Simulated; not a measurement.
**Single-point calculation of Re6F**

- system: Re6F (slab, 7 atoms in the cell)
- method: DFT PBE, scalar-relativistic, plane waves, PAW, spin-polarised

The structure derives from a Materials Project entry. Figures and captions count atoms from 1; the log counts them from 0 in places.

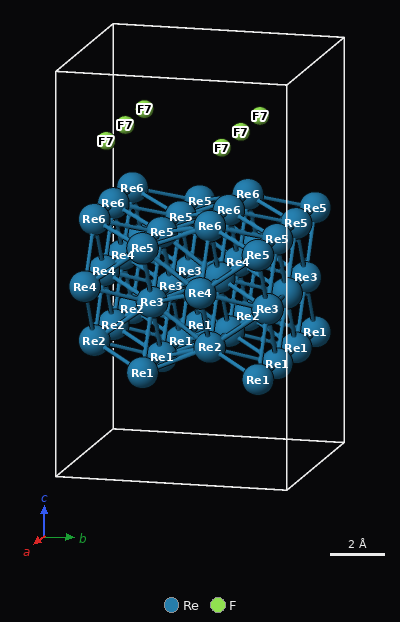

Fig. 1: The structure as given in the input (ball-and-stick view of the 3 × 2 repeat of the cell, with the vacuum cut short, seen slightly off an axis; atoms are numbered from 1 in the order of the input).

Key numbers

```csv
quantity,value
outcome,converged
electrons treated,97
free energy,−66009.3916 eV
"work function, top face",10.25 eV
"work function, bottom face",4.70 eV
Fermi energy,2.820 eV
gap on the k-point mesh,none (metallic)
net moment of the cell,0.62 μB
integrated absolute moment,0.69 μB
work function (upper face),10.25 eV
largest force (length of the vector),1.450 eV/Å
hardware,"1 thread of Arm Neoverse V1, 24 GiB of memory available, shared host"
wall time,3.1 min
peak memory,0.92 GiB
```

Notes

Spin–orbit coupling is left out, which matters for Re.

Input
```yaml
crystal:
  lattice:
    - [2.7748241524, 0.0, 0.0]
    - [0.0, 4.4842238099, 0.0]
    - [0.0, 0.0, 22.4650868186]
  atoms:
    - { symbol: Re, position: [0.0, 0.75, 0.1780540637] }
    - { symbol: Re, position: [0.5, 0.25, 0.213710402] }
    - { symbol: Re, position: [0.5, 0.75, 0.2850230787] }
    - { symbol: Re, position: [0.0, 0.25, 0.3197168608] }
    - { symbol: Re, position: [0.0, 0.75, 0.3910944235] }
    - { symbol: Re, position: [0.5, 0.25, 0.4213242929] }
    - { symbol: F, position: [0.625, 0.375, 0.5606515978], spin: 1.0 }
basis:
  ecutwfc: 420
kpoints:
  mp_grid: { grid: [10, 6, 1] }
hamiltonian:
  xc: pbe
scf:
  occupations: { method: gaussian, width: 0.1 }
output:
  forces: true
  eigenvalues: true
  populations: true
magnetization:
  spin_polarized: true
efield:
  axis: 3
  dipole_correction: true
  ramp_width: 0.04
```

Command:
```bash
dft run input.yaml --threads 1 --pin off --max-ram 3072MiB --backend cpu --events-out ev --progress --plain --runs-dir out
```

Log
```
Engine: dft, aarch64-unknown-linux-gnu
Pseudopotentials: kind: paw
Pseudopotential: Re, paw, valence charge 15, recommended cutoff 420 eV (normal), Re.paw
Pseudopotential: F, paw, valence charge 7, recommended cutoff 420 eV (normal), F.paw
Functional definition: PBE
  parameter kappa = 0.804
  parameter beta = 0.06672455060314922
  exchange = pbe_x(kappa = kappa, mu = beta*pi^2/3)
  correlation = pbe_c(beta = beta)
Crystal: 7 atoms, lattice volume = 279.532 Å³
Basis set: ecut = 420 eV, 5481 PW (Γ), exchange–correlation on 40×60×320 points (8 copies of the dense FFT grid, shifted against one another)
Bands: 59, of which v1, the nominal top of the filled ones, is band 49 counted from 1 (48 counted from 0)
Symmetry: 1 space group operations
k-points: 32 of 60 (time reversal used)
Non-local potential: Re, projectors of the file, l = 0: 3, l = 1: 2, l = 2: 2, l = 3: 1
Non-local potential: F, projectors of the file, l = 0: 2, l = 1: 2, l = 2: 1
PAW form: soft (Blöchl's): semilocal exchange-correlation on the pseudo side does not see the compensation charge
PAW one-centre angular grid: Re, 590 points (default); XC on 64 Gauss nodes
PAW one-centre angular grid: F, 110 points (default); XC on 64 Gauss nodes
Starting moments: Σ|m| = 1 μB on 1 of 7 sites
Initial wavefunctions: pseudopotential atomic-orbital guess
Functional: x = pbe(κ = 0.804, μ = 0.2195149727645171), c = pbe(β = 0.06672455060314922)
SCF iter   1: F=—  HF=-66011.991698 eV  |F-HF|=—  |Δ(HF+E_count)|=         —  Δρ=3.88e-2 (↑2.20e-2 ↓3.88e-2)  dr2=2.60e1  dr2_m=7.16e-1  M=0.171 μB ∫|m|=0.256 μB  β_m=0.36  ethr=3.10e-3  p=-0.000 e·Å  D=-2.78e-8 V/Å  ΔV_dip=0.00 eV  dr2_dipole=8.81e0  V_vac-E_F(+/−)=7.22/7.22 eV  ⟨swp⟩=8.9  Hψ=16798  notcnv=0
Mixer restart at iter 1: flushing history
efield: sawtooth ramp at fractional position 0.8494 (placed from the atoms, in the widest stretch of the axis that holds none; the zero of the levels goes with the place), width 0.0400; the density the first Hamiltonian is built on has a dipole p = -0.000 e·Å; the dipole correction subtracts the counter field D = -2.78e-8 V/Å, which shifts the + side's vacuum level by +0.00 eV against the − side's; the planar-averaged density in the ramp window peaks in size at 2.0e-7 e/Å³
preconditioner: auto → LDOS  [metal: Δε(μ)=0.015 eV  Ē_g=5.352 eV  σ=0.100 eV  W_gap=0.08  n_scr=48 (ndim 8)  ℏωp=15.4 eV  f_vac=0.545  D(μ)=6.87/eV (n_scr^D=36)]
spin=Collinear: LDOS preconditioning applied to the charge; magnetization (m = ρ↑ − ρ↓) channel mixes plain (no charge-response kernel on spin).
SCF iter   2: F=—  HF=-66010.125510 eV  |F-HF|=—  |Δ(HF+E_count)|=    1.87e0  Δρ=2.06e-2 (↑1.33e-2 ↓2.06e-2)  dr2=8.35e0  dr2_m=2.05e-1  M=0.295 μB ∫|m|=0.373 μB  β_m=0.47  ethr=3.10e-3  p=-0.118 e·Å  D=-7.65e-2 V/Å  ΔV_dip=1.72 eV  dr2_dipole=3.84e0  V_vac-E_F(+/−)=7.87/6.15 eV  ⟨swp⟩=2.5  Hψ=6462  notcnv=0  defer=216
density mixer auto → msr1: a metal under ldos (density of states about μ 1.84 of a free-electron gas's, 48 screened modes)
SCF iter   3: F=—  HF=-66009.354320 eV  |F-HF|=—  |Δ(HF+E_count)|=   7.71e-1  Δρ=6.26e-3 (↑5.66e-3 ↓6.26e-3)  dr2=4.90e-1  dr2_m=4.26e-2  M=0.495 μB ∫|m|=0.555 μB  β_m=0.61  ethr=3.10e-3  p=-0.332 e·Å  D=-2.15e-1 V/Å  ΔV_dip=4.83 eV  dr2_dipole=4.07e-2  V_vac-E_F(+/−)=9.59/4.76 eV  ⟨swp⟩=3.0  Hψ=6830  notcnv=0  defer=213
SCF iter   4: F=—  HF=-66009.376065 eV  |F-HF|=—  |Δ(HF+E_count)|=   2.17e-2  Δρ=4.07e-3 (↑3.18e-3 ↓4.07e-3)  dr2=3.08e-2  dr2_m=2.76e-2  M=0.588 μB ∫|m|=0.652 μB  β_m=0.72  ethr=5.05e-4  p=-0.369 e·Å  D=-2.39e-1 V/Å  ΔV_dip=5.36 eV  dr2_dipole=1.48e-3  V_vac-E_F(+/−)=10.16/4.80 eV  ⟨swp⟩=2.2  Hψ=6058  notcnv=0  defer=211
SCF iter   5: F=—  HF=-66009.390111 eV  |F-HF|=—  |Δ(HF+E_count)|=   1.40e-2  Δρ=1.64e-3 (↑1.64e-3 ↓1.34e-3)  dr2=2.83e-3  dr2_m=4.88e-3  M=0.613 μB ∫|m|=0.683 μB  β_m=0.86  ethr=3.17e-5  p=-0.383 e·Å  D=-2.48e-1 V/Å  ΔV_dip=5.57 eV  dr2_dipole=1.53e-4  V_vac-E_F(+/−)=10.31/4.74 eV  ⟨swp⟩=2.9  Hψ=6300  notcnv=0  defer=210
SCF iter   6: F=—  HF=-66009.392288 eV  |F-HF|=—  |Δ(HF+E_count)|=   2.18e-3  Δρ=5.77e-4 (↑3.24e-4 ↓5.77e-4)  dr2=4.38e-3  dr2_m=1.45e-4  M=0.621 μB ∫|m|=0.697 μB  β_m=0.73  ethr=2.92e-6  p=-0.382 e·Å  D=-2.47e-1 V/Å  ΔV_dip=5.55 eV  dr2_dipole=2.56e-4  V_vac-E_F(+/−)=10.26/4.72 eV  ⟨swp⟩=2.9  Hψ=7851  notcnv=0  defer=210
SCF iter   7: F=—  HF=-66009.391595 eV  |F-HF|=—  |Δ(HF+E_count)|=   6.93e-4  Δρ=2.30e-4 (↑1.06e-4 ↓2.30e-4)  dr2=3.33e-4  dr2_m=2.66e-5  M=0.617 μB ∫|m|=0.695 μB  β_m=0.67  ethr=2.92e-6  p=-0.381 e·Å  D=-2.47e-1 V/Å  ΔV_dip=5.55 eV  dr2_dipole=7.73e-5  V_vac-E_F(+/−)=10.25/4.71 eV  ⟨swp⟩=2.3  Hψ=6213  notcnv=0  defer=210
SCF iter   8: F=—  HF=-66009.391585 eV  |F-HF|=—  |Δ(HF+E_count)|=   1.00e-5  Δρ=1.51e-4 (↑6.58e-5 ↓1.51e-4)  dr2=2.82e-5  dr2_m=2.15e-5  M=0.616 μB ∫|m|=0.693 μB  β_m=0.84  ethr=3.43e-7  p=-0.381 e·Å  D=-2.47e-1 V/Å  ΔV_dip=5.54 eV  dr2_dipole=8.08e-7  V_vac-E_F(+/−)=10.25/4.71 eV  ⟨swp⟩=2.7  Hψ=6354  notcnv=0  defer=210
SCF iter   9: F=—  HF=-66009.391611 eV  |F-HF|=—  |Δ(HF+E_count)|=   2.63e-5  Δρ=4.61e-5 (↑2.92e-5 ↓4.61e-5)  dr2=1.59e-5  dr2_m=1.70e-6  M=0.616 μB ∫|m|=0.693 μB  β_m=0.80  ethr=2.91e-8  p=-0.382 e·Å  D=-2.47e-1 V/Å  ΔV_dip=5.55 eV  dr2_dipole=4.09e-7  V_vac-E_F(+/−)=10.25/4.70 eV  ⟨swp⟩=2.9  Hψ=6904  notcnv=0  defer=210
SCF iter  10: F=—  HF=-66009.391613 eV  |F-HF|=—  |Δ(HF+E_count)|=   1.49e-6  Δρ=2.39e-5 (↑1.19e-5 ↓2.39e-5)  dr2=4.25e-6  dr2_m=4.24e-7  M=0.616 μB ∫|m|=0.694 μB  β_m=0.72  ethr=1.63e-8  p=-0.382 e·Å  D=-2.47e-1 V/Å  ΔV_dip=5.56 eV  dr2_dipole=3.83e-7  V_vac-E_F(+/−)=10.25/4.70 eV  ⟨swp⟩=2.5  Hψ=6446  notcnv=0  defer=210
SCF iter  11: F=—  HF=-66009.391613 eV  |F-HF|=—  |Δ(HF+E_count)|=   1.58e-8  Δρ=1.26e-5 (↑4.04e-6 ↓1.26e-5)  dr2=2.24e-7  dr2_m=1.51e-7  M=0.616 μB ∫|m|=0.694 μB  β_m=0.81  ethr=4.38e-9  p=-0.382 e·Å  D=-2.47e-1 V/Å  ΔV_dip=5.56 eV  dr2_dipole=5.59e-9  V_vac-E_F(+/−)=10.25/4.70 eV  ⟨swp⟩=3.0  Hψ=6949  notcnv=0  defer=210
SCF iter  12: F=—  HF=-66009.391613 eV  |F-HF|=—  |Δ(HF+E_count)|=   1.65e-7  Δρ=4.31e-6 (↑2.50e-6 ↓4.31e-6)  dr2=7.02e-8  dr2_m=2.05e-8  M=0.616 μB ∫|m|=0.694 μB  β_m=0.86  ethr=2.31e-10  p=-0.382 e·Å  D=-2.47e-1 V/Å  ΔV_dip=5.56 eV  dr2_dipole=7.12e-9  V_vac-E_F(+/−)=10.25/4.70 eV  ⟨swp⟩=3.0  Hψ=7367  notcnv=0  defer=210
SCF iter  13: F=—  HF=-66009.391613 eV  |F-HF|=—  |Δ(HF+E_count)|=   6.59e-8  Δρ=1.95e-6 (↑7.71e-7 ↓1.95e-6)  dr2=1.44e-8  dr2_m=2.92e-9  M=0.616 μB ∫|m|=0.694 μB  β_m=0.78  ethr=7.23e-11  p=-0.382 e·Å  D=-2.47e-1 V/Å  ΔV_dip=5.56 eV  dr2_dipole=3.03e-9  V_vac-E_F(+/−)=10.25/4.70 eV  ⟨swp⟩=12.5  Hψ=20111  notcnv=0
SCF iter  14: F=-66009.391613 eV  HF=-66009.391613 eV  |F-HF|=2.43e-9  |Δ(HF+E_count)|=   1.87e-8  Δρ=6.72e-7 (↑2.74e-7 ↓6.72e-7)  dr2=7.83e-10  dr2_m=4.34e-10  M=0.616 μB ∫|m|=0.694 μB  ethr=1.49e-11  p=-0.382 e·Å  D=-2.47e-1 V/Å  ΔV_dip=5.56 eV  dr2_dipole=4.81e-11  V_vac-E_F(+/−)=10.25/4.70 eV  ⟨swp⟩=3.6  Hψ=8996  notcnv=0
SCF 1 converged in 14 iterations: F = -66009.391613 eV  dr2 = 7.83e-10
  greatest PAW one-centre occupation: 1.000 electrons in one spin orbital (limit 2), on the Re atom at site 3 (counted from 0), in its partial waves of l = 0
```

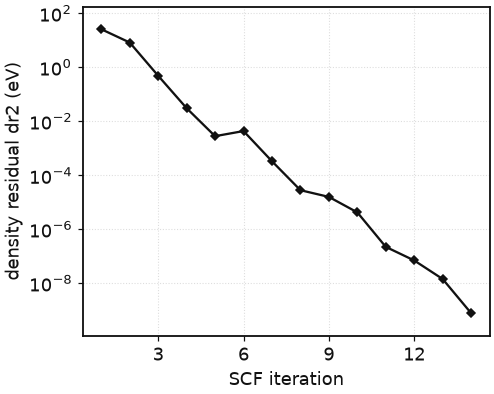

Fig. 2: Convergence of the self-consistent field: density residual dr2 against the SCF iteration. The residual falls almost steadily, with no more than small rises.

```
SCF converged after 14 iterations
Magnetization: 0.6158 μB (48.8079 up, 48.1921 down)
Absolute magnetization: 0.6943 μB (∫|ρ↑−ρ↓|, with the PAW one-centre terms)
Spin contamination: 0.1052 ħ² per cell (⟨S²⟩ above its minimum at these occupations)
Per-site moments (μB) at R_I (Å): [(0.00468745781920552, 1.1367062659724643), (0.0015064070871756146, 1.1367062659724643), (-0.0007021031209491777, 1.1341455214095053), (-0.005959554654952552, 1.1018665953409836), (0.005444425812780569, 1.1231199756636403), (-0.0020747958653346385, 1.1018665953409836), (0.6220312722594882, 1.144614962865)]
Free energy (F): -66009.391613 eV
Harris-Foulkes:  -66009.391613 eV  (|F-HF|=2.43e-9)
Internal energy: -66009.356405 eV  (E = F + TS)
E sigma→0 (E₀):  -66009.374009 eV
Entropy (-TS):   -0.035208 eV (-5.030 meV/atom)
Fermi energy:    2.820065 eV
Dipole field:    D = -0.247302 V/Å  (p = -0.382030 e·Å, saw-weighted, corrected)
Work function:   Φ+ = 10.2524 eV   Φ− = 4.6967 eV
Levels:          The Fermi level and band energies are counted from a zero that moves with the ramp; work functions are not
--- Per-component energies (eV) ---
  E_band       = -2354.699395
  E_kinetic    = 3426.016009
  E_local      = -108290.790674  (includes V_loc(G=0)·N_el)
  E_nonlocal   = 371.616753
  E_hartree    = 52500.033523
  E_xc         = -2490.821889
  E_vxc        = -1909.706062  (∫ρ·V_xc dr)
  E_paw        = -52153.762792  (= ΣΔE_a)
  E_vpaw       = -925.510632  (= ΣTr[D̂ρ^β])
  E_aug_tail   = 0.001544  (compensation charges beyond the density's cutoff)
  E_efield     = 0.047238  (sawtooth field / dipole correction)
  E_vefield    = -26.399483  (∫n·V_field dr)
  E_ewald      = 40628.303882
  E_smearing   = -0.035208  (= −TS)
  E_closure    = -0.000000  (closes the sum)
  Σ components = -66009.391613   (vs F -66009.391613, Δ=0.00e0)
--- Forces (eV/Å), atoms counted from 1 ---
  atom   1  Re    -0.00202044    -0.00327896     1.29300092
  atom   2  Re     0.00082787     0.00340008    -0.50258465
  atom   3  Re    -0.00473682    -0.02028739    -0.84583968
  atom   4  Re    -0.01289274     0.00810380     0.08175417
  atom   5  Re     0.00835583     0.05790712    -0.27363849
  atom   6  Re     0.07454585     0.11987628     1.44350239
  atom   7  F     -0.06407703    -0.16571692    -1.19619549
  max |Σ_I F_I| component: 4.01e-6 eV/Å
--- Band table (eV; the first three rows and the last of 64) ---
  k-point 0 ↑: bands = ["-77.1771", "-77.0839", "-77.0239", "-77.0110", "-76.9333", "-76.9053", "-39.5947", "-39.4138", "-39.3178", "-39.2594", "-39.1429", "-38.9806", "-38.9149", "-38.8809", "-38.6902", "-38.6486", "-38.6452", "-38.5851", "-38.5834", "-38.5472", "-38.4156", "-38.3974", "-38.3542", "-38.3313", "-17.2575", "-6.3264", "-4.3997", "-3.2968", "-3.1789", "-2.8169", "-2.0347", "-1.9891", "-0.0901", "0.4179", "0.5510", "0.9580", "0.9877", "1.2500", "1.4361", "1.5693", "1.6371", "1.6612", "1.7709", "1.8295", "1.8922", "1.9461", "2.2008", "2.4530", "2.4826", "2.5730", "2.6355", "3.0633", "3.2143", "3.7434", "3.7604", "4.2613", "5.0551", "5.9392", "5.9958"]
  k-point 1 ↑: bands = ["-77.1715", "-77.0871", "-77.0213", "-77.0079", "-76.9385", "-76.9082", "-39.5408", "-39.4525", "-39.3467", "-39.2069", "-39.0657", "-38.9863", "-38.9210", "-38.8642", "-38.6868", "-38.6543", "-38.6508", "-38.6057", "-38.5757", "-38.5357", "-38.4604", "-38.4447", "-38.3687", "-38.3470", "-17.2571", "-6.0167", "-4.1836", "-3.4525", "-3.1364", "-2.7259", "-2.0441", "-1.4313", "-0.4637", "0.1618", "0.4132", "0.6617", "0.7842", "1.1864", "1.3026", "1.3866", "1.4547", "1.5637", "1.6015", "1.8037", "1.8883", "1.9344", "2.0691", "2.4300", "2.8897", "3.0141", "3.0964", "3.2461", "3.7384", "3.8018", "3.9120", "4.1666", "4.5121", "5.8129", "5.8525"]
  k-point 2 ↑: bands = ["-77.1577", "-77.0972", "-77.0142", "-76.9997", "-76.9516", "-76.9146", "-39.5122", "-39.4216", "-39.3365", "-39.1379", "-39.0250", "-38.9272", "-38.8658", "-38.8188", "-38.7198", "-38.6927", "-38.6894", "-38.6539", "-38.5808", "-38.5415", "-38.5162", "-38.5009", "-38.4075", "-38.3876", "-17.2563", "-5.1708", "-3.6375", "-3.4747", "-3.2512", "-2.5641", "-2.0398", "-1.2218", "-0.8405", "-0.1934", "-0.1680", "0.5409", "0.6644", "0.8522", "1.2246", "1.3065", "1.3603", "1.5086", "1.5680", "1.7227", "1.7847", "1.9241", "1.9578", "2.5958", "2.6112", "2.7993", "3.4835", "3.6545", "3.9380", "4.2693", "4.3627", "4.5792", "4.9716", "5.3665", "5.5989"]
  k-point 31 ↓: bands = ["-77.1101", "-77.0619", "-76.9766", "-76.9694", "-76.9262", "-76.8827", "-39.5899", "-39.5813", "-39.4534", "-39.3799", "-39.2482", "-39.2432", "-39.0234", "-38.9324", "-38.8562", "-38.7994", "-38.7846", "-38.7786", "-38.7502", "-38.7320", "-38.6326", "-38.6088", "-38.5520", "-38.5306", "-15.9148", "-3.1182", "-3.1047", "-2.8116", "-2.8114", "-2.0807", "-1.8954", "-1.0193", "-0.9320", "-0.9291", "-0.7500", "-0.0810", "-0.0775", "1.2707", "1.4655", "2.0771", "2.1342", "2.1641", "2.3392", "2.6246", "2.6519", "2.7026", "2.7794", "2.9079", "3.8128", "4.1029", "4.5277", "4.7137", "4.7233", "4.7700", "5.5948", "6.0142", "6.6124", "6.8120", "7.0968"]
--- Löwdin populations: 7 sites ---
  site symbol       q [e]    m [muB]
     0     Re     14.9268     0.0064
     1     Re     14.8720     0.0020
     2     Re     14.7446    -0.0011
     3     Re     14.7566    -0.0087
     4     Re     14.8339     0.0084
     5     Re     14.7315    -0.0113
     6      F      7.2533     0.6247
  spilling = 0.009086 (of n_electrons = 97.000000)
```

File populations.tsv
```
# site	symbol	l	j	q_up	q_dn
# orbitals = lowdin
# n_electrons = 97.000000
# spilling = 0.009086
0	Re	0_5S	-	0.988584	0.988579
0	Re	0_6S	-	0.511860	0.511023
0	Re	1_5P	-	2.994115	2.994109
0	Re	2_5D	-	2.972035	2.966494
1	Re	0_5S	-	0.984905	0.984909
1	Re	0_6S	-	0.505078	0.504911
1	Re	1_5P	-	2.995857	2.995861
1	Re	2_5D	-	2.951152	2.949291
2	Re	0_5S	-	0.982197	0.982189
2	Re	0_6S	-	0.452334	0.452199
2	Re	1_5P	-	2.996894	2.996894
2	Re	2_5D	-	2.940313	2.941580
3	Re	0_5S	-	0.981184	0.981214
3	Re	0_6S	-	0.450312	0.450872
3	Re	1_5P	-	2.996796	2.996797
3	Re	2_5D	-	2.945662	2.953756
4	Re	0_5S	-	0.984374	0.984363
4	Re	0_6S	-	0.491249	0.488734
4	Re	1_5P	-	2.995421	2.995386
4	Re	2_5D	-	2.950101	2.944293
5	Re	0_5S	-	0.987151	0.987176
5	Re	0_6S	-	0.462062	0.467000
5	Re	1_5P	-	2.993167	2.993117
5	Re	2_5D	-	2.917699	2.924121
6	F	0_2S	-	0.999084	0.998726
6	F	1_2P	-	2.939940	2.315576
```

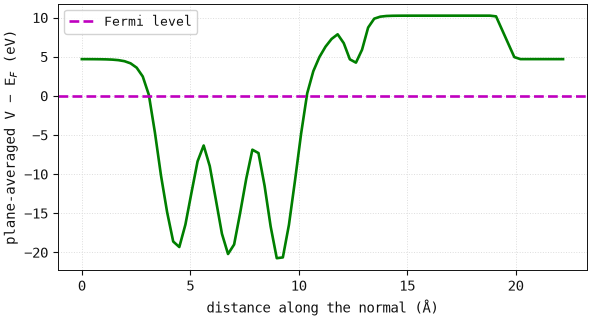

Fig. 3: Plane average of the electrostatic potential energy of an electron across the cell, from the Fermi level. The vacuum level lies 10.25 eV above the Fermi level on the upper side and 4.70 eV on the lower.

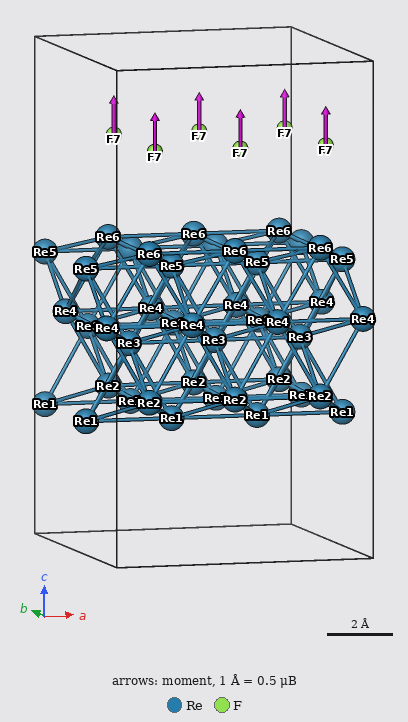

Fig. 4: Magnetic moments of the sites as pink arrows (ball-and-stick view of the 3 × 2 repeat of the cell, with the vacuum cut short, seen slightly off an axis; atoms are numbered from 1 in the order of the input); small moments hardly show. The run is collinear, so the axis drawn is arbitrary. Site moments: F7 (0.62 μB). They are counted near the atoms and needn't add up to the moment of the cell.

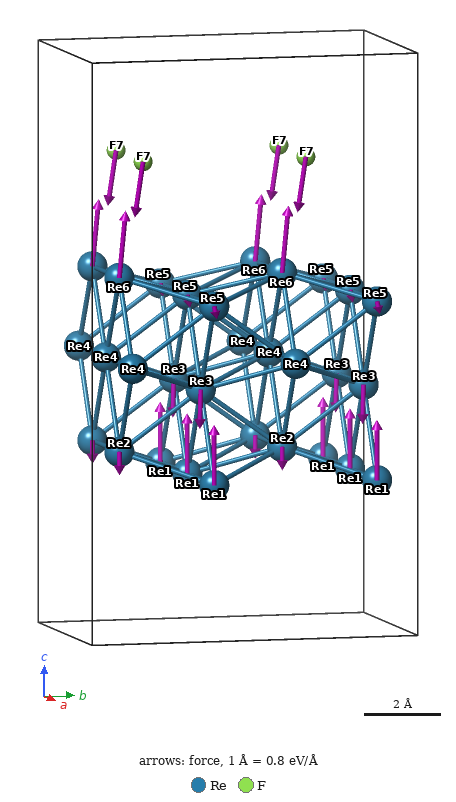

Fig. 5: Forces on the atoms as pink arrows (ball-and-stick view of the 2 × 2 repeat of the cell, with the vacuum cut short, seen slightly off an axis; atoms are numbered from 1 in the order of the input); the smallest are left out. The largest act on Re6 (1.45 eV/Å); Re1 (1.29 eV/Å); F7 (1.21 eV/Å); Re3 (0.85 eV/Å), among others. The geometry is not a stationary point of this energy.
